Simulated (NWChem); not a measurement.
# NH3 (ammonia): HF/def2-TZVPPD

Aim: the energy change on altering one bond length of NH3 (ammonia) at HF/def2-TZVPPD, from 2 runs. 

The results are computed with NWChem 7.3.0.

1 further run of the same task is left out (set aside as unsound or not needed). Runs told in other sessions of the task aren't counted.

**Measured values to compare with.**

From NIST CCCBDB, for the gas: dipole moment 1.47 D.

The results are compared with them further down.

## 1. The structure to begin with

The species is NH3 (4 atoms), meant as a singlet with charge 0. SMILES: `N`. Geometry: relaxed at PBE0-D4/def2-TZVP.

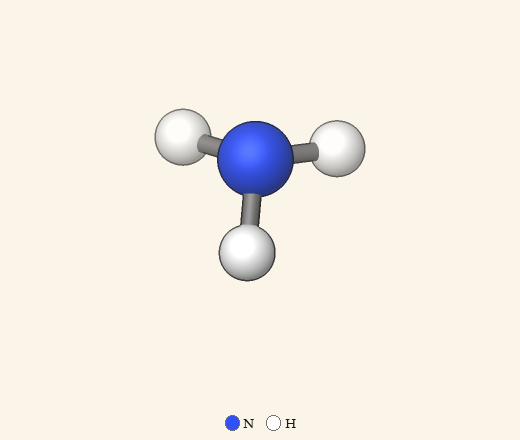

The structure, seen from a chosen angle (nitrogen blue, hydrogen white).

## 2. Energy and forces at HF/def2-TZVPPD

Input file run.py:

```python
from ase import Atoms
from ase.calculators.nwchem import NWChem

mol = Atoms(['N', 'H', 'H', 'H'], positions=[
    [-0.069910, 0.249470, 0.110930],
    [0.490470, -0.301820, 0.749180],
    [-0.887480, -0.301940, -0.118910],
    [0.466920, 0.354280, -0.741200],
])

calc = NWChem(
    label='run',
    theory='scf',
    memory='2200 mb',
    basis='def2-TZVPPD',
    basispar='spherical bse',
    scf={'nopen': '0', 'rhf': None, 'thresh': '1e-08', 'maxiter': '80'},
)
mol.calc = calc

forces = mol.get_forces()
print("Total energy (eV):", round(mol.get_potential_energy(), 6))
print("forces (eV/A):")
for s, f in zip(mol.symbols, forces):
    print(f"{s:2s} {f[0]:10.5f} {f[1]:10.5f} {f[2]:10.5f}")
print("dipole (e A):", mol.get_dipole_moment().round(4))
```

The run is started by

```bash
$ export ASE_NWCHEM_COMMAND="nwchem PREFIX.nwi > PREFIX.nwo"
$ python run.py
```

Output:

```text
Total energy (eV): -1529.877071
forces (eV/A):
N     0.18692   -0.66643   -0.29619
H    -0.34273    0.35337   -0.37296
H     0.48419    0.35332    0.14799
H    -0.32838   -0.04026    0.52116
dipole (e A): [ 0.0825 -0.2945 -0.131 ]
```

The calculator wrote run.nwi:

```
title "run"

permanent_dir run

scratch_dir run

start run

geometry units angstrom nocenter noautosym noautoz
  N  -6.9910000000000000e-02 2.4947000000000000e-01 1.1093000000000000e-01
  H  4.9047000000000002e-01 -3.0181999999999998e-01 7.4917999999999996e-01
  H  -8.8748000000000005e-01 -3.0193999999999999e-01 -1.1891000000000000e-01
  H  4.6692000000000000e-01 3.5427999999999998e-01 -7.4119999999999997e-01
end

memory 2200 mb

basis spherical bse noprint
   * library def2-TZVPPD
end

scf
  nopen 0
  rhf
  thresh 1e-08
  maxiter 80
end

task scf gradient
```

run.nwo, shortened:

```text
[...]
  functions       =    88
[...]
  wavefunction    = RHF
[...]
         Total SCF energy =    -56.221945818965
      One-electron energy =    -99.608201209466
      Two-electron energy =     31.436715513536
 Nuclear repulsion energy =     11.949539876964
        Time for solution =      9.2s
[...]
                         RHF ENERGY GRADIENTS
    atom               coordinates                        gradient
                 x          y          z           x          y          z
   1 N      -0.132111   0.471430   0.209627   -0.003635   0.012960   0.005760
   2 H       0.926854  -0.570357   1.415745    0.006665  -0.006872   0.007253
   3 H      -1.677094  -0.570584  -0.224707   -0.009416  -0.006871  -0.002878
   4 H       0.882351   0.669492  -1.400665    0.006386   0.000783  -0.010135
[...]
```

Run time: 14 s. Hardware: 1 thread of Intel Xeon Platinum 8259CL at 2.50GHz (Skylake/Cascade Lake), shared host; peak memory 0.11 GiB.

## 3. The distorted shape: a single-point energy at HF/def2-TZVPPD

Input file run.nw:

```
start run
memory stack 880 mb heap 220 mb global 1100 mb
geometry units angstroms noautosym nocenter noautoz
 N     -0.338349     0.197060     0.537033
 H      0.222031    -0.354230     1.175283
 H     -1.155919    -0.354350     0.307193
 H      0.466920     0.354280    -0.741200
end
basis spherical bse
 * library def2-TZVPPD
end
scf
 thresh 1e-08
 maxiter 80
end
task scf
```

The run is started by

```bash
$ nwchem run.nw > run.out
```

Output, shortened:

```text
[...]
  functions       =    88
[...]
  wavefunction    = RHF
[...]
         Total SCF energy =    -56.123458206521
      One-electron energy =    -96.905364680130
      Two-electron energy =     30.187430152666
 Nuclear repulsion energy =     10.594476320943
        Time for solution =     10.1s
[...]
```

It took 11 s on 1 thread of Intel Xeon Platinum 8259CL at 2.50GHz (Skylake/Cascade Lake), shared host; peak memory 0.1 GiB.

## 4. What came out

Level: HF/def2-TZVPPD.

| quantity | value |
| --- | --- |
| first shape: total energy | -56.22195 Eh |
| first shape: dipole moment | 1.60 D |
| first shape: HOMO energy | -11.65 eV |
| first shape: LUMO energy | 2.15 eV |
| first shape: HOMO–LUMO gap | 13.80 eV |
| first shape: largest force on an atom | 0.753 eV/Å |
| distorted shape: total energy | -56.12346 Eh |
| distorted shape: dipole moment | 1.49 D |
| distorted shape: HOMO energy | -11.41 eV |
| distorted shape: LUMO energy | 1.70 eV |
| distorted shape: HOMO–LUMO gap | 13.11 eV |
| energy change with the N1–H4 bond stretched from 1.013 to 1.519 Å | 2.680 eV |

In words: With the N1–H4 bond stretched from 1.013 to 1.519 Å the energy rises by 2.68 eV (259 kJ/mol). The first shape isn't relaxed at this level, so the change isn't measured from a minimum. The largest force (first shape) is 0.75 eV/Å: the shape isn't a stationary point for this species at this level. Experiment gives 1.47 D for the dipole moment (NIST CCCBDB), so the computed value is 0.13 D (9 %) too high.
